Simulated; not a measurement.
# Ba_K in KF (Fm-3m), charge +1, part 2 of 2

How does the lattice of KF (Fm-3m) respond to Ba_K at charge +1, and which states lie at the filling edge? The model is a cell of 54 host atoms with 1 K taken out and 1 Ba put in.

Plane-wave PAW DFT, PBEsol; relaxation and single points of a defect supercell at fixed charge in a uniform background.

So far: Set-up; Relaxing the atoms, PBEsol.

## Step 3: Single point

Level of this step: plane-wave PAW DFT, PBEsol; single point of a charged defect supercell on the structure relaxed with PBEsol; PAW set soft_1.

Defect states can disperse in a cell of this size, so the energy is taken again at a 2×2×2 shifted mesh, on the relaxed structure. This run also reports how far each state near the gap is spread.

The sampling is now a 2×2×2 shifted mesh.

File qp1.point/input.yaml:

```yaml
crystal:
  checkpoint: "../qp1.relax.run"
  host: checkpoint
total_charge: 1
basis:
  ecutwfc: 420
  xc_grid: 2
hamiltonian:
  xc: pbesol
  pseudopotentials: { kind: paw, paw: { folder: soft_1 }, xc_functional: pbe }
kpoints:
  mp_grid: { grid: [2, 2, 2], shift: [0.5, 0.5, 0.5] }
scf:
  occupations: { method: fermi_dirac, width: 0.01 }
  max_iter: 80
output:
  forces: true
  eigenvalues: true
  charged_corrections:
    epsilon: 2.02
    static_epsilon: 6.21
    defect_position: [0.666667, 0.666667, 0.333333]
  eigenstates: { localisation: true }
  populations: true
  band_densities: [{ bands: [v1, v1] }, { bands: [c1, c1] }]
  write_density: true
  write_potential: true
  volumetric_format: npy
checkpoint:
  read: "../qp1.relax.run"
  write: "../qp1.point.run"
  compress: false
  write_wavefunctions: false
  write_every: 100000
```

Command:

```console
$ dft run input.yaml --threads 4 --pin off --max-ram 7536MiB --backend cpu --events-out ev --progress --plain --runs-dir out
```

Numbers of over 12 decimals in the logs are rounded to 6 here.

Output:

```text
[...]
crystal.checkpoint: the structure is that of <dir>, a `relax` run, at its step 4: its result, under pbesol at a charge of 1 e; 54 atoms read, 0 with a starting moment; crystal.structure_sha256 for this input is
[...]
Crystal: 54 atoms, lattice volume = 1009.949 Å³
Basis set: ecut = 420 eV, 19795 PW (Γ), exchange–correlation on 160×160×160 points (8 copies of the dense FFT grid, shifted against one another)
Bands: 270, of which v1, the nominal top of the filled ones, is band 216 counted from 1 (215 counted from 0)
Symmetry: 1 space group operations
[...]
k-points: 4 of 8 (time reversal used)
[...]
SCF iter   4: F=-66970.172083 eV  HF=-66970.172083 eV  |F-HF|=6.45e-8  |Δ(HF+E_count)|=   2.75e-7  Δρ=3.75e-6  dr2=8.02e-8  ethr=2.31e-11  ⟨swp⟩=10.2  Hψ=7774  notcnv=0
SCF 1 converged in 4 iterations: F = -66970.172083 eV  dr2 = 8.02e-8
[...]
SCF converged after 4 iterations
Free energy (F): -66970.172083 eV
[...]
Internal energy: -66970.172083 eV  (E = F + TS)
E sigma→0 (E₀):  -66970.172083 eV
Fermi energy:    4.908391 eV
[...]
--- Forces (eV/Å), atoms counted from 1 ---
  atom   1  K     -0.00097672    -0.00188830     0.00848837
  atom   2  F     -0.00827172     0.00500509     0.00082503
  [... 10 atoms left out ...]
  atom  13  K      0.00047073    -0.00006036     0.00955164
  [... 1 atom left out ...]
  atom  15  K      0.00853265     0.00786072     0.01027326
  [... 12 atoms left out ...]
  atom  28  F     -0.00253403     0.00034013     0.01495650
  [... 3 atoms left out ...]
  atom  32  F     -0.00028616     0.01561719     0.00033858
  [... 1 atom left out ...]
  atom  34  F     -0.01566452    -0.00009702    -0.00077792
  [... 2 atoms left out ...]
  atom  37  K      0.00234934    -0.00513552     0.01279194
  [... 6 atoms left out ...]
  atom  44  F      0.01417500    -0.00065395    -0.00023608
  [... 1 atom left out ...]
  atom  46  F     -0.00233375    -0.01434910    -0.00037388
  [... 3 atoms left out ...]
  atom  50  F     -0.00303340    -0.00201595    -0.01093564
  atom  51  Ba    -0.00185540    -0.00150731    -0.00444744
  [... 3 atoms left out ...]
  max |Σ_I F_I| component: 2.50e-6 eV/Å
--- Charged-cell corrections in eV (Makov–Payne, q = +1.000 e, ε = 2.020 of the electrons, 6.210 with the ions) ---
[...]
E_corr1          = +1.026070  (monopole, q²α_M/2εL)
  F Makov-Payne    = n/a  (the rows are of the electrons' constant alone; dft place-levels tells what screens the charge)
[...]
--- Band table (eV) ---
[...]
[... further k-points left out ...]
--- Löwdin populations: 54 sites ---
  site symbol       q [e]
     0      K      8.1401
     1      F      7.7726
  [... 10 atoms left out ...]
    12      K      8.1500
  [... 1 atom left out ...]
    14      K      8.1501
  [... 12 atoms left out ...]
    27      F      7.7674
  [... 3 atoms left out ...]
    31      F      7.7674
  [... 1 atom left out ...]
    33      F      7.7674
  [... 2 atoms left out ...]
    36      K      8.1501
  [... 6 atoms left out ...]
    43      F      7.7674
  [... 1 atom left out ...]
    45      F      7.7674
  [... 3 atoms left out ...]
    49      F      7.7674
    50     Ba      8.0721
  [... 3 atoms left out ...]
  spilling = 0.005400 (of n_electrons = 432.000000)
--- Band densities, each state counted as filled ---
  window                                       electrons  max residual (eV)  cut levels
  bands: [v1, v1]                               2.000000             3.3e-9           1
  bands: [c1, c1]                               2.000000             4.5e-5           0
```

It took 86 s on 4 threads of Intel Xeon Platinum 8259CL at 2.50GHz (Skylake/Cascade Lake), shared host; peak memory 4.8 GiB.

In the SCF lines HF is the Harris–Foulkes energy and dr2 the Hartree energy of the density residual, in eV; the loop may stop once dr2 is under the threshold and the program's other checks hold. Hψ counts applications of the Hamiltonian.

Under PBEsol at a 2×2×2 shifted mesh the largest force component on this structure is 0.02 eV/Å.

States next to the filling edge at the first k-point, on the run's own zero (eigenstates.tsv). The participation number counts the atoms that a state is spread over, of 54; bands count from 0.

```
spin  band  energy (eV)  occupation  participation  largest share on  share
both   210        1.701        2.00           12.0               F52   0.16
both   211        1.701        2.00           12.0               F52   0.15
both   212        1.703        2.00           16.5               F16   0.08
both   213        1.706        2.00           13.1               F20   0.11
both   214        1.735        2.00           16.7               F26   0.08
both   215        1.735        2.00           16.6               F26   0.08
both   216        8.068        0.00           53.4               F28   0.02
both   217        9.309        0.00           14.0              Ba51   0.23
both   218        9.368        0.00            6.9              Ba51   0.35
both   219        9.369        0.00            6.9              Ba51   0.35
both   220        9.477        0.00           28.5              Ba51   0.13
```

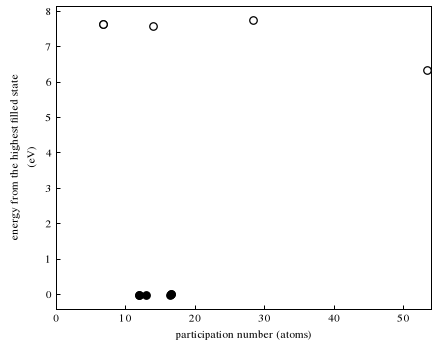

States next to the filling edge at the first k-point: energy against spread. Filled marks are occupied, open marks empty.

Under PBEsol at the first k-point of a 2×2×2 shifted mesh, the highest filled state is spread over 17 of 54 atoms, and the lowest empty one, 6.33 eV above it, is spread over 53 of 54 atoms.

Valence electrons by atom (Löwdin), nearest atoms first, with the excess over far atoms of the same element, which can also hold differences between inequivalent host sites (the log counts sites from 0):

```
atom  distance from the centre (Å)  electrons  excess
Ba51                          0.01      8.072       -
 F50                          2.55      7.767  -0.005
 F44                          2.55      7.767  -0.005
 F46                          2.56      7.767  -0.005
 F32                          2.56      7.767  -0.005
 F34                          2.56      7.767  -0.005
 F28                          2.57      7.767  -0.005
 K15                          3.82      8.150   0.009
```

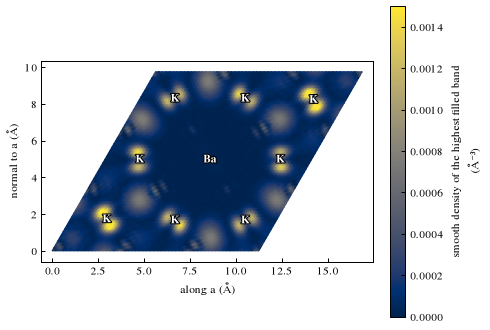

Smooth density of the highest filled band in the ac plane at fractional y = 0.667, through the centre, with atoms of K and Ba within 0.45 Å of it.

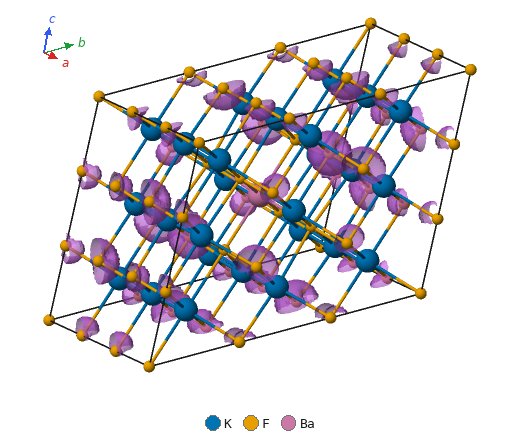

Surface of smooth density of the highest filled band = 0.013 Å⁻³, which holds about 70 % of the integral of its size. Bonds to atoms that aren't drawn are left out.

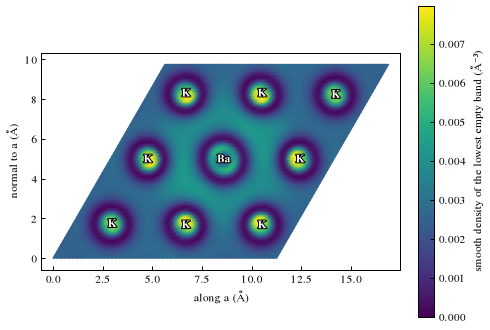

Smooth density of the lowest empty band in the ac plane at fractional y = 0.667, through the centre, with atoms of K and Ba within 0.45 Å of it.

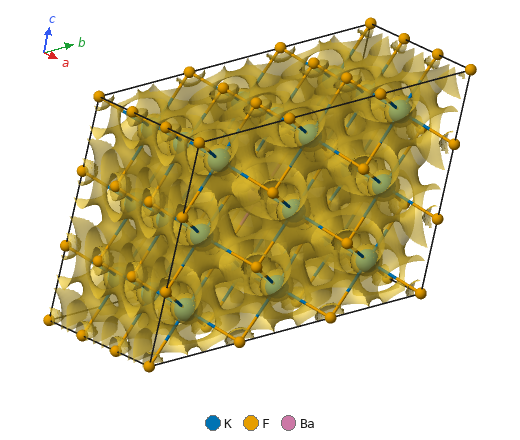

Surface of smooth density of the lowest empty band = 0.002 Å⁻³, which holds about 70 % of the integral of its size. Bonds to atoms that aren't drawn are left out.

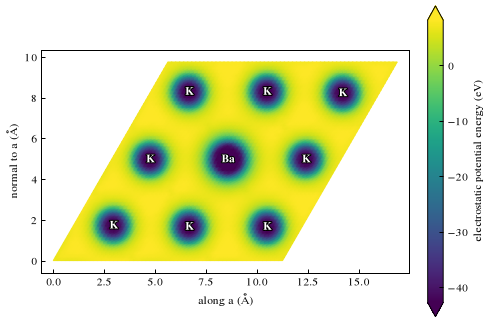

Electrostatic potential energy in the ac plane at fractional y = 0.667, through the centre, with atoms of K and Ba within 0.45 Å of it. With pseudopotentials it is smooth inside the atoms' cores, unlike the true potential.

From the caveats of place-levels on the PBEsol run of this state at a 2×2×2 shifted mesh, each cut to its opening words:

- charge +1: it parts from the run at its places by a charge that spreads by about 3.6 Å along one vector (1.6 Å or more is wide), by its potential at epsilon 2.02, taken [...]
- charge +1: its alignment with the host at atomic sites is doubtful: the cell is too small to show whether the defect's potential has decayed: take a larger one

## Step 4: Outcome

| Property | Result |
| --- | --- |
| charge | +1 |
| total moment | none, the run has no spin polarisation |
| energy gained in the first finished relaxation of this state as set up | 0.66 eV, from the randomly displaced start |
| largest displacement from the ideal sites | 0.10 Å |
| neighbours of Ba51 | F 2.56, F 2.56, F 2.56, F 2.56, F 2.56, F 2.56 Å |
| move of Ba51 off its site | 0.00 Å |
| highest filled state at the first k-point | spread over 17 of 54 atoms |
| lowest empty state at the first k-point | 6.33 eV above it, spread over 53 of 54 atoms |

At charge +1 the cell relaxes by 0.66 eV from its start (a figure that depends in part on that start) in its first finished relaxation; after the last one (PBEsol) atoms stand up to 0.10 Å from the ideal sites; at the first k-point the highest filled state is spread over 17 of 54 atoms and the lowest empty one lies 6.33 eV above it. place-levels (PBEsol) holds charge +1 at 0 μB, and puts (+1/0) at 6.22 eV (with band filling) above the valence top, with a gap of 6.15 eV. The energy fell by 0.663 eV from the randomly displaced start; against the sites as typed, F44 ends farthest off, by 0.10 Å, once the mean shift is taken out. Against a neutral run at the same places, place-levels reads the difference in charge as wide (3.57 Å where it is widest against the cell, wide from 1.59 Å); the carrier so read can be that of either run. Keep in mind: PBEsol makes the gap too small and tends to spread out bound carriers; spin–orbit coupling, which can matter with heavy atoms, is left out.

[Logs are printed without paths, hosts, clocks, repeated set-up lines and the standing remarks that a program may print on its own settings, such as how far it seeks lower states.]

[Hosts, paths, dates, database ids (printed as entryN), source tags and the programs' standing remarks are cut or masked in the printed files.]

[A defect's name tells the site on which it was built; relaxed atoms can leave that site.]

[For some hosts the program warned that the k-mesh of the response run may be too coarse for force constants and the static dielectric constant; such warnings are not shown here.]
